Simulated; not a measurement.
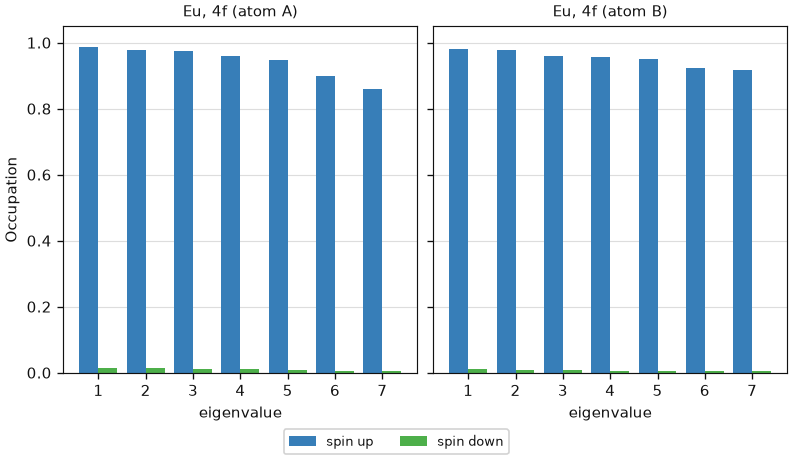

Eigenvalues of the local occupation matrix of the f shell, one panel for each unlike atom (Löwdin-orthogonalised atomic projectors).

The input:

```
crystal:
  lattice:
    - [5.9885352441, 0.0, 0.0]
    - [0.0, 5.9885352441, 0.0]
    - [0.0, 0.0, 5.9885352441]
  atoms:
    - { symbol: B, position: [-0.0248844215, 0.699414256, 0.0461252538] }
    - { symbol: B, position: [0.5750913348, 0.0312701227, 0.9132765227] }
    - { symbol: Eu, position: [0.5012017175, 0.6824079706, 0.3821386599], spin: 7.15 }
    - { symbol: Eu, position: [0.1280468078, 0.409986926, 0.7370072405], spin: 7.16 }
    - { symbol: Eu, position: [0.929620577, 0.1997857458, 0.2527814766], spin: 7.28 }
    - { symbol: Pt, position: [0.6628221699, 0.6022517898, 0.9342000963] }
    - { symbol: Pt, position: [0.4427336359, 0.2038038514, 0.2126751507] }
    - { symbol: Pt, position: [0.2870506682, 0.7998563167, -0.0529257659] }
    - { symbol: Pt, position: [-0.022338472, 0.7108131432, 0.3820790979] }
    - { symbol: Pt, position: [0.2872011983, 0.0321991163, 0.5759580384] }
    - { symbol: Pt, position: [0.890796452, 0.9506330515, 0.7846644944] }
    - { symbol: Pt, position: [0.6309316952, 0.2828858319, 0.6721882897] }
basis:
  ecutwfc: 420
kpoints:
  mp_grid: { grid: [2, 2, 2] }
hamiltonian:
  xc: pbesol
scf:
  occupations: { method: gaussian, width: 0.05 }
  lower_state_search: "off"
  n_extra_bands: 84
output:
  forces: true
  stress: true
  eigenvalues: true
  populations: true
  hubbard: { sites: [{ species: Eu, l: f }] }
  dos: { projected: true, de: 0.05 }
  bader: true
magnetization:
  spin_polarized: true
checkpoint:
  read: start.run
  write: ck
  compress: false
  write_wavefunctions: false
  write_every: 100000
```

Launched with:
```bash
dft run input.yaml --threads 8 --pin off --max-ram 14336MiB --backend cpu --events-out ev --progress --plain --runs-dir out
```

### How many states of the shell are filled, counting eigenvalues over 0.6?

Counting eigenvalues over 0.6 as filled, Eu (atom A) has 7 filled f states (f⁷), 7 up and 0 down; the eigenvalues sum to 6.7; Eu (atom B) has 7 filled f states (f⁷), 7 up and 0 down; the eigenvalues sum to 6.7.

The run may have settled in a state above the lowest, so this need not be the ground state. The atoms aren't at rest in this cell (largest force 1.5 eV/Å), so the relaxed material can differ. Spin-orbit coupling is left out, which matters for Pt and Eu. Open shells can settle in several states, and this one need not be the lowest.

Time and hardware: the PBEsol single point behind this (12 atoms in its input) needed 30 s of wall time on 8 threads of Arm Neoverse V1, with a peak memory of 1.5 GiB. The host was shared, so the time is rough. The program was a development build.
